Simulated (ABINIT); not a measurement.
# Mg2Ge (Fm-3m): G0W0 with ABINIT, start to end, part 2 of 3

How does a plane-wave GW calculation on Mg2Ge (Fm-3m) run from the first input to the gap?

ABINIT 10.8.3; PBE and many-body steps on it, plane waves. Known limits of the many-body steps: not at the basis limit; mesh may overstate the screening; no spin-orbit coupling; coarse k mesh.

So far. Step 2 (Ground state): The gap is indirect, with the least direct gap 0.91 eV higher.

The database entry behind the starting cell differs from later determinations by our own check (0.1 to 0.3 % short, probably kX units), so it need not match the best structure at ambient conditions.

### 3. Bands along the symmetry lines

Level of this step: DFT, PBE, plane waves, norm-conserving pseudopotentials (ABINIT).

Levels along a band path, at the cheap level, show where the edges lie and whether the meshes to come will hold them.

The input, run.abi:

```
acell 3*1.0 Angstrom
rprim 
  -0.000000000000 3.189000000000 3.189000000000
  3.189000000000 -0.000000000000 3.189000000000
  3.189000000000 3.189000000000 -0.000000000000
ntypat 2
znucl 12 32
natom 3
typat 1 1 2
xred 
  0.250000000000 0.250000000000 0.250000000000
  0.750000000000 0.750000000000 0.750000000000
  0.000000000000 0.000000000000 0.000000000000
pp_dirpath "pseudos"
pseudos "Mg.upf, Ge.upf"
ecut 56
iscf -2
irdden 1
kptopt 0
nkpt 50
kpt 
  0.00000000 0.00000000 0.00000000
  0.06250000 0.00000000 0.06250000
  0.12500000 0.00000000 0.12500000
  0.18750000 0.00000000 0.18750000
  0.25000000 0.00000000 0.25000000
  0.31250000 0.00000000 0.31250000
  0.37500000 0.00000000 0.37500000
  0.43750000 0.00000000 0.43750000
  0.50000000 0.00000000 0.50000000
  0.51562500 0.03125000 0.51562500
  0.53125000 0.06250000 0.53125000
  0.54687500 0.09375000 0.54687500
  0.56250000 0.12500000 0.56250000
  0.57812500 0.15625000 0.57812500
  0.59375000 0.18750000 0.59375000
  0.60937500 0.21875000 0.60937500
  0.62500000 0.25000000 0.62500000
  0.37500000 0.37500000 0.75000000
  0.32812500 0.32812500 0.65625000
  0.28125000 0.28125000 0.56250000
  0.23437500 0.23437500 0.46875000
  0.18750000 0.18750000 0.37500000
  0.14062500 0.14062500 0.28125000
  0.09375000 0.09375000 0.18750000
  0.04687500 0.04687500 0.09375000
  0.00000000 0.00000000 0.00000000
  0.06250000 0.06250000 0.06250000
  0.12500000 0.12500000 0.12500000
  0.18750000 0.18750000 0.18750000
  0.25000000 0.25000000 0.25000000
  0.31250000 0.31250000 0.31250000
  0.37500000 0.37500000 0.37500000
  0.43750000 0.43750000 0.43750000
  0.50000000 0.50000000 0.50000000
  0.50000000 0.46875000 0.53125000
  0.50000000 0.43750000 0.56250000
  0.50000000 0.40625000 0.59375000
  0.50000000 0.37500000 0.62500000
  0.50000000 0.34375000 0.65625000
  0.50000000 0.31250000 0.68750000
  0.50000000 0.28125000 0.71875000
  0.50000000 0.25000000 0.75000000
  0.50000000 0.21875000 0.71875000
  0.50000000 0.18750000 0.68750000
  0.50000000 0.15625000 0.65625000
  0.50000000 0.12500000 0.62500000
  0.50000000 0.09375000 0.59375000
  0.50000000 0.06250000 0.56250000
  0.50000000 0.03125000 0.53125000
  0.50000000 0.00000000 0.50000000
istwfk *1
nband 28
nbdbuf 2
tolwfr 1e-08
nstep 40
prtwf 0
prtvol 0
indata_prefix "in"
outdata_prefix "out"
tmpdata_prefix "tmp"
```

Launch:

```
> OMP_NUM_THREADS=1 mpirun -n 4 abinit run.abi > log
```

Numbers of over 12 decimals in the logs are rounded to 6 here.

Log:

```text
.Version 10.8.3 of ABINIT. v10.8.2 released Aug 2026.

 Symmetries : space group Fm -3 m (#225); Bravais cF (face-center cubic)
[... echo of the input left out ...]
== DATASET  1 ==================================================================
-   mpi_nproc: 4, omp_nthreads: 1 (-1 if OMP is not activated)

--- !DatasetInfo
iteration_state: {dtset: 1, }
dimensions: {natom: 3, nkpt: 50, mband: 28, nsppol: 1, nspinor: 1, nspden: 1, mpw: 8801, }
cutoff_energies: {ecut:  56.0, pawecutdg:  -1.0, }
electrons: {nelect:   4.20000000E+01, charge:   0.00000000E+00, occopt:   1.00000000E+00, tsmear:   1.00000000E-02, }

 Real(R)+Recip(G) space primitive vectors, cartesian coordinates (Bohr,Bohr^-1):
 R(1)=  0.0000000  6.0263366  6.0263366  G(1)= -0.0829691  0.0829691  0.0829691
 R(2)=  6.0263366  0.0000000  6.0263366  G(2)=  0.0829691 -0.0829691  0.0829691
 R(3)=  6.0263366  6.0263366  0.0000000  G(3)=  0.0829691  0.0829691 -0.0829691
 Unit cell volume ucvol=  4.3771372E+02 bohr^3
 Angles (23,13,12)=  6.00000000E+01  6.00000000E+01  6.00000000E+01 degrees

 getcut: wavevector=  0.0000  0.0000  0.0000  ngfft=  60  60  60
         ecut(hartree)=     56.000   => boxcut(ratio)=   2.08989

--- Pseudopotential description ------------------------------------------------
- Mg Generated using ONCVPSP code by D. R. Hamann
- 12.00000  10.00000  171031                  znucl, zion, pspdat
12 -101130 1 -1 1510                          pspcod,pspxc,lmax,lloc,mmax
     nproj     2     2     0
  pspatm : epsatm=    9.22893308
         --- l  ekb(1:nproj) -->
             0    2.250005   -0.808630
             1   -6.469357   -2.503313
 pspatm: atomic psp has been read  and splines computed

- Ge Generated using ONCVPSP code by D. R. Hamann
- 32.00000  22.00000  171031                  znucl, zion, pspdat
12 -101130 2 -1 1560                          pspcod,pspxc,lmax,lloc,mmax
     nproj     2     2     2
  pspatm : epsatm=   22.66992952
         --- l  ekb(1:nproj) -->
             0    4.432229   -1.788817
[...]
pspatm: atomic psp has been read  and splines computed

--------------------------------------------------------------------------------

================================================================================
 prteigrs : about to open file out_EIG
 Non-SCF case, kpt    1 (  0.00000  0.00000  0.00000), residuals and eigenvalues=
  2.35E-09  4.38E-09  7.36E-09  5.46E-09  3.53E-09  2.22E-09  1.02E-09  3.43E-09
  4.06E-09  1.01E-09  1.17E-09  2.77E-09  4.21E-09  7.10E-09  6.06E-09  4.20E-09
  9.28E-09  6.59E-09  3.33E-09  4.63E-09  4.20E-09  4.90E-09  5.13E-09  2.75E-09
  6.72E-09  4.66E-09  7.78E-09  2.30E-08
 -5.8005E+00 -3.8574E+00 -3.8574E+00 -3.8574E+00 -2.6161E+00 -2.6160E+00
 -1.3952E+00 -1.3952E+00 -1.3952E+00 -1.3947E+00 -1.3947E+00 -1.3947E+00
 -6.8688E-01 -6.8688E-01 -6.8688E-01 -6.8622E-01 -6.8622E-01 -1.7647E-01
[...]
3.31E-09  9.70E-09  3.28E-06  3.31E-05
[...]
Non-SCF case, kpt    3 (  0.12500  0.00000  0.12500), residuals and eigenvalues=
[...]
Non-SCF case, kpt   49 (  0.50000  0.03125  0.53125), residuals and eigenvalues=
[...]
Non-SCF case, kpt   50 (  0.50000  0.00000  0.50000), residuals and eigenvalues=
[...]
-6.8694E-01 -6.8680E-01 -6.8680E-01 -6.8624E-01 -6.8617E-01 -1.1373E-01
  1.5313E-02  1.0813E-01  1.0813E-01  1.8738E-01  2.0239E-01  4.7361E-01
[...]
--- !ResultsGS
iteration_state: {dtset: 1, }
comment   : Summary of ground state results
lattice_vectors:
- [ -0.0000000,   6.0263366,   6.0263366, ]
- [  6.0263366,  -0.0000000,   6.0263366, ]
- [  6.0263366,   6.0263366,  -0.0000000, ]
lattice_lengths: [   8.52253,    8.52253,    8.52253, ]
lattice_angles: [ 60.000,  60.000,  60.000, ] # degrees, (23, 13, 12)
lattice_volume:   4.3771372E+02
convergence: {deltae:  0.000E+00, res2:  0.000E+00, residm:  9.992E-09, diffor:  0.000E+00, }
etotal    :  -3.98466811E+02
entropy   :   0.00000000E+00
fermie    :   1.82424901E-01
cartesian_stress_tensor: null
pressure_GPa: null
xred      :
- [  2.5000E-01,   2.5000E-01,   2.5000E-01, Mg]
- [  7.5000E-01,   7.5000E-01,   7.5000E-01, Mg]
- [  0.0000E+00,   0.0000E+00,   0.0000E+00, Ge]
cartesian_forces: null
force_length_stats: {min: null, max: null, mean: null, }

 Integrated electronic density in atomic spheres:
 ------------------------------------------------
 Atom  Sphere_radius  Integrated_density
[...]
================================================================================

 ----iterations are completed or convergence reached----

 Mean square residual over all n,k,spin=   45.605E-10; max=  99.918E-10
 reduced coordinates (array xred) for    3 atoms
[...]
0.750000000000      0.750000000000      0.750000000000
       0.000000000000      0.000000000000      0.000000000000

 cartesian coordinates (angstrom) at end:
[...]
length scales=  1.889726125908  1.889726125908  1.889726125908 bohr
              =  1.000000000000  1.000000000000  1.000000000000 angstroms
 prteigrs : about to open file out_EIG
 Eigenvalues (hartree) for nkpt=  50  k points:
 kpt#   1, nband= 28, wtk=  1.00000, kpt=  0.0000  0.0000  0.0000 (reduced coord)
[...]
kpt#   2, nband= 28, wtk=  1.00000, kpt=  0.0625  0.0000  0.0625 (reduced coord)
[...]
kpt#   3, nband= 28, wtk=  1.00000, kpt=  0.1250  0.0000  0.1250 (reduced coord)
[...]
kpt#  49, nband= 28, wtk=  1.00000, kpt=  0.5000  0.0313  0.5313 (reduced coord)
[...]
0.47397    0.49193    0.51232    0.52725
 kpt#  50, nband= 28, wtk=  1.00000, kpt=  0.5000  0.0000  0.5000 (reduced coord)
[...]
-1.39524   -1.39462   -1.39462   -1.39457   -0.68694   -0.68680   -0.68680   -0.68624
  -0.68617   -0.11373    0.01531    0.10813    0.10813    0.18738    0.20239    0.47361
   0.47361    0.51031    0.51442    0.52701

== END DATASET(S) ==============================================================
================================================================================

 -outvars: echo values of variables after computation  --------
            nband          28
             nkpt          50
          spgroup         225
 [... the other variables as echoed above ...]

 Calculation completed.
```

It took 27 s on 4 MPI ranks of AMD EPYC 9R45, shared host; peak memory 0.55 GiB.

Numbers from this step:

```yaml
gap: 0.1350 eV
k_of_the_valence_top: 0, 0, 0
k_of_the_conduction_bottom: 0.5, 0, 0.5
least_direct_gap: 1.045 eV
```

The gap is 0.135 eV, as in the run before at this level.

The electronic bands at the labelled points (eV, zero at the top of the highest filled band):

| point | band 18 | band 19 | band 20 | band 21 | band 22 | band 23 | band 24 | band 25 |
| --- | --- | --- | --- | --- | --- | --- | --- | --- |
| Γ | -9.77 | 0.00 | 0.00 | 0.00 | 1.05 | 2.81 | 2.81 | 2.81 |
| X | -8.06 | -4.55 | -2.02 | -2.02 | 0.14 | 0.54 | 7.92 | 7.92 |
| U | -8.08 | -4.11 | -3.52 | -1.69 | 0.70 | 3.13 | 6.06 | 6.10 |
| jump to K | -8.08 | -4.11 | -3.52 | -1.69 | 0.70 | 3.13 | 6.06 | 6.10 |
| Γ | -9.77 | 0.00 | 0.00 | 0.00 | 1.05 | 2.81 | 2.81 | 2.81 |
| L | -8.52 | -4.87 | -0.74 | -0.74 | 1.01 | 2.75 | 2.75 | 4.84 |
| W | -8.03 | -3.69 | -3.69 | -2.72 | 2.78 | 3.73 | 3.78 | 3.78 |
| X | -8.06 | -4.55 | -2.02 | -2.02 | 0.14 | 0.54 | 7.92 | 7.92 |

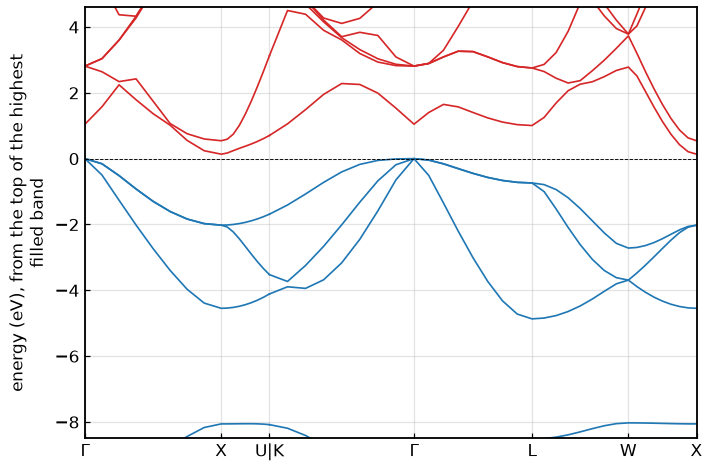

Electronic bands along the path; lines of filled and empty bands in two colours.

### 4. Empty states on the mesh, 4×4×4 mesh, 120 bands

The sums over transitions need many empty states on a uniform mesh; this step solves for them.

The input, run.abi:

```
acell 3*1.0 Angstrom
rprim 
  -0.000000000000 3.189000000000 3.189000000000
  3.189000000000 -0.000000000000 3.189000000000
  3.189000000000 3.189000000000 -0.000000000000
ntypat 2
znucl 12 32
natom 3
typat 1 1 2
xred 
  0.250000000000 0.250000000000 0.250000000000
  0.750000000000 0.750000000000 0.750000000000
  0.000000000000 0.000000000000 0.000000000000
pp_dirpath "pseudos"
pseudos "Mg.upf, Ge.upf"
ecut 56
ngkpt 4 4 4
nshiftk 1
shiftk 0 0 0
kptopt 1
chksymbreak 0
iscf -2
irdden 1
istwfk *1
nband 120
nbdbuf 10
tolwfr 1e-09
nstep 60
prtvol 0
indata_prefix "in"
outdata_prefix "out"
tmpdata_prefix "tmp"
```

Log:

```text
.Version 10.8.3 of ABINIT. v10.8.2 released Aug 2026.

 Symmetries : space group Fm -3 m (#225); Bravais cF (face-center cubic)
[... echo of the input left out ...]
== DATASET  1 ==================================================================
-   mpi_nproc: 4, omp_nthreads: 1 (-1 if OMP is not activated)

--- !DatasetInfo
iteration_state: {dtset: 1, }
dimensions: {natom: 3, nkpt: 8, mband: 120, nsppol: 1, nspinor: 1, nspden: 1, mpw: 8801, }
cutoff_energies: {ecut:  56.0, pawecutdg:  -1.0, }
electrons: {nelect:   4.20000000E+01, charge:   0.00000000E+00, occopt:   1.00000000E+00, tsmear:   1.00000000E-02, }

 Real(R)+Recip(G) space primitive vectors, cartesian coordinates (Bohr,Bohr^-1):
 R(1)=  0.0000000  6.0263366  6.0263366  G(1)= -0.0829691  0.0829691  0.0829691
 R(2)=  6.0263366  0.0000000  6.0263366  G(2)=  0.0829691 -0.0829691  0.0829691
 R(3)=  6.0263366  6.0263366  0.0000000  G(3)=  0.0829691  0.0829691 -0.0829691
 Unit cell volume ucvol=  4.3771372E+02 bohr^3
 Angles (23,13,12)=  6.00000000E+01  6.00000000E+01  6.00000000E+01 degrees

 getcut: wavevector=  0.0000  0.0000  0.0000  ngfft=  60  60  60
         ecut(hartree)=     56.000   => boxcut(ratio)=   2.08989

--- Pseudopotential description ------------------------------------------------
- Mg Generated using ONCVPSP code by D. R. Hamann
- 12.00000  10.00000  171031                  znucl, zion, pspdat
12 -101130 1 -1 1510                          pspcod,pspxc,lmax,lloc,mmax
     nproj     2     2     0
  pspatm : epsatm=    9.22893308
         --- l  ekb(1:nproj) -->
             0    2.250005   -0.808630
             1   -6.469357   -2.503313
 pspatm: atomic psp has been read  and splines computed

- Ge Generated using ONCVPSP code by D. R. Hamann
- 32.00000  22.00000  171031                  znucl, zion, pspdat
12 -101130 2 -1 1560                          pspcod,pspxc,lmax,lloc,mmax
     nproj     2     2     2
  pspatm : epsatm=   22.66992952
         --- l  ekb(1:nproj) -->
             0    4.432229   -1.788817
[...]
pspatm: atomic psp has been read  and splines computed

--------------------------------------------------------------------------------

================================================================================
 prteigrs : about to open file out_EIG
 Non-SCF case, kpt    1 (  0.00000  0.00000  0.00000), residuals and eigenvalues=
  1.98E-10  1.53E-10  1.14E-10  1.64E-10  3.84E-10  7.43E-10  1.56E-10  1.88E-10
  1.90E-10  1.71E-10  1.36E-10  1.50E-10  1.25E-10  1.22E-10  1.41E-10  8.66E-11
  1.52E-10  5.62E-10  1.09E-10  4.23E-10  8.55E-10  6.97E-10  7.00E-10  1.84E-10
[...]
-5.8005E+00 -3.8574E+00 -3.8574E+00 -3.8574E+00 -2.6161E+00 -2.6160E+00
 -1.3952E+00 -1.3952E+00 -1.3952E+00 -1.3947E+00 -1.3947E+00 -1.3947E+00
 -6.8688E-01 -6.8688E-01 -6.8688E-01 -6.8622E-01 -6.8622E-01 -1.7647E-01
[...]
2.4824E+00  2.5010E+00  2.5010E+00  2.5010E+00  2.5426E+00  2.5437E+00
  2.5437E+00  2.5437E+00  2.5523E+00  2.5523E+00  2.5523E+00  2.6077E+00
 prteigrs : prtvol=0 or 1, do not print more k-points.

--- !ResultsGS
iteration_state: {dtset: 1, }
comment   : Summary of ground state results
lattice_vectors:
- [ -0.0000000,   6.0263366,   6.0263366, ]
- [  6.0263366,  -0.0000000,   6.0263366, ]
- [  6.0263366,   6.0263366,  -0.0000000, ]
lattice_lengths: [   8.52253,    8.52253,    8.52253, ]
lattice_angles: [ 60.000,  60.000,  60.000, ] # degrees, (23, 13, 12)
lattice_volume:   4.3771372E+02
convergence: {deltae:  0.000E+00, res2:  0.000E+00, residm:  9.976E-10, diffor:  0.000E+00, }
etotal    :  -3.98466811E+02
entropy   :   0.00000000E+00
fermie    :   1.82424901E-01
cartesian_stress_tensor: null
pressure_GPa: null
xred      :
- [  2.5000E-01,   2.5000E-01,   2.5000E-01, Mg]
- [  7.5000E-01,   7.5000E-01,   7.5000E-01, Mg]
- [  0.0000E+00,   0.0000E+00,   0.0000E+00, Ge]
cartesian_forces: null
force_length_stats: {min: null, max: null, mean: null, }

 Integrated electronic density in atomic spheres:
 ------------------------------------------------
 Atom  Sphere_radius  Integrated_density
[...]
================================================================================

 ----iterations are completed or convergence reached----

 Mean square residual over all n,k,spin=   40.919E-11; max=  99.755E-11
 reduced coordinates (array xred) for    3 atoms
[...]
0.750000000000      0.750000000000      0.750000000000
       0.000000000000      0.000000000000      0.000000000000

 cartesian coordinates (angstrom) at end:
    1      1.594500     1.594500     1.594500
    2      4.783500     4.783500     4.783500
    3      0.000000     0.000000     0.000000
 length scales=  1.889726125908  1.889726125908  1.889726125908 bohr
              =  1.000000000000  1.000000000000  1.000000000000 angstroms
 prteigrs : about to open file out_EIG
 Eigenvalues (hartree) for nkpt=   8  k points:
 kpt#   1, nband=120, wtk=  0.01563, kpt=  0.0000  0.0000  0.0000 (reduced coord)
[...]
2.43599    2.43599    2.48237    2.48237    2.48237    2.50103    2.50103    2.50103
   2.54261    2.54369    2.54369    2.54369    2.55226    2.55226    2.55226    2.60773
 prteigrs : prtvol=0 or 1, do not print more k-points.

== END DATASET(S) ==============================================================
================================================================================

 -outvars: echo values of variables after computation  --------
            nband         120
             nkpt           8
          spgroup         225
 [... the other variables as echoed above ...]

 Calculation completed.
```

Elapsed: 34 s, on 4 MPI ranks; peak memory 0.53 GiB; 2.3 min of CPU time.

Numbers from this step:

| Quantity | Value |
| --- | --- |
| gap | 0.1350 eV |
| k of the valence top | 0, 0, 0 |
| k of the conduction bottom | 0.5, 0.5, 0 |
| least direct gap | 1.045 eV |
| k points computed | 8 |
| lowest point of the top converged band, above the valence top | 61.8602 eV |

On this mesh the gap is 0.135 eV.

### 5. Screening, 4×4×4 mesh, 110 bands, screening to 119.7 eV

The RPA dielectric matrix is built and inverted for each q.

This step: RPA screening on PBE, plane waves, norm-conserving pseudopotentials.

Edit run.abi of step 4 so:

```diff
@@ -21,10 +21,11 @@
 chksymbreak 0
-iscf -2
-irdden 1
 istwfk *1
-nband 120
-nbdbuf 10
-tolwfr 1e-09
-nstep 60
-prtvol 0
+occopt 1
+irdwfk 1
+optdriver 3
+nband 110
+ecuteps 4.4
+inclvkb 2
+awtr 1
+symchi 1
 indata_prefix "in"
```

Log:

```text
.Version 10.8.3 of ABINIT. v10.8.2 released Aug 2026.

 Symmetries : space group Fm -3 m (#225); Bravais cF (face-center cubic)
[... echo of the input left out ...]
== DATASET  1 ==================================================================
-   mpi_nproc: 4, omp_nthreads: 1 (-1 if OMP is not activated)

--- !DatasetInfo
iteration_state: {dtset: 1, }
dimensions: {natom: 3, nkpt: 8, mband: 110, nsppol: 1, nspinor: 1, nspden: 1, mpw: 8801, }
cutoff_energies: {ecut:  56.0, pawecutdg:  -1.0, }
electrons: {nelect:   4.20000000E+01, charge:   0.00000000E+00, occopt:   1.00000000E+00, tsmear:   1.00000000E-02, }

 SCREENING: Calculation of the susceptibility and dielectric matrices

 Based on a program developped by R.W. Godby, V. Olevano, G. Onida, and L. Reining.
 Incorporated in ABINIT by V. Olevano, G.-M. Rignanese, and M. Torrent.
.Using double precision arithmetic ; gwpc =  8

[... cell and pseudopotentials left out ...]
--------------------------------------------------------------------------------

 ==== K-mesh for the wavefunctions ====
 Number of points in the irreducible wedge :     8
[... list of points left out ...]
 Together with 48 symmetry operations and time-reversal symmetry
 yields    64 points in the full Brillouin Zone.

 ==== Q-mesh for the screening function ====
 Number of points in the irreducible wedge :     8
[... list of points left out ...]
 Together with 48 symmetry operations and time-reversal symmetry
 yields    64 points in the full Brillouin Zone.

 setmesh: FFT mesh size selected  =    40x   40x   40
          total number of points  =        64000

 vcoul_init : cutoff-mode = AUXILIARY_FUNCTION
 q-points for optical limit:   1
     1)      0.000010    0.000020    0.000030

- screening: taking advantage of time-reversal symmetry
- Maximum band index for partially occupied states nbvw = 21
- Remaining bands to be divided among processors   nbcw = 89
- Number of bands treated by each node ~22

 Number of electrons calculated from density =   42.0000; Expected =   42.0000
 average of density, n =  0.095953
 r_s =    1.3550
 omega_plasma =   29.8803 [eV]

 calculating chi0 at frequencies [eV] :
  1    0.000000E+00    0.000000E+00
  2    0.000000E+00    2.988031E+01

--------------------------------------------------------------------------------
  q-point number  1        q = ( 0.000000, 0.000000, 0.000000) [r.l.u.]
--------------------------------------------------------------------------------
[... chi0 elements left out ...]
 For q-point:  0.000010 0.000020 0.000030
  dielectric constant =  37.3294
  dielectric constant without local fields =  41.9590

  Average fulfillment of the sum rule on Im[epsilon] for q-point    1 :     35.87  [%]
[... wings left out ...]
  q-point number  2        q = ( 0.250000, 0.000000, 0.000000) [r.l.u.]
--------------------------------------------------------------------------------
[... chi0 elements left out ...]
  Average fulfillment of the sum rule on Im[epsilon] for q-point    2 :     40.96  [%]

 [... 6 further q-points ...]
```

Run time: 47 s. Hardware: 4 MPI ranks; peak memory 2.1 GiB; 3.1 min of CPU time.

Numbers from this step:

```
ε∞ with local fields, on this mesh, along the program's q direction : 37.33
the same without local fields                                       : 41.96
plasma frequency                                                    : 29.88 eV
plane waves in the screening matrix                                 : 181
```

Local fields lower ε∞ by 11 %.

(Continued in part 3 of 3.)

[Paths, hosts, dates, memory and timing lines, banners, echoed tables and standing remarks are left out of the program output.]

[Logs are printed without paths, hosts, clocks, repeated set-up lines and the standing remarks that a program may print on its own settings, such as how far it seeks lower states.]

[Runs of the session that timed out or met a known fault of the program may be left out.]

[Hosts, paths, dates, database ids (printed as entryN), source tags and the programs' standing remarks are cut or masked in the printed files.]

[G0W0 gaps are taken among the corrected bands and points alone; a level outside them can change the order at an edge.]

[Where the unnamed code stands beside ABINIT at settings called matched, ABINIT's density can come from a denser mesh and the files from another edition; pairs whose starting gaps differed by over 0.03 eV were left out, so agreement reads better than it is.]
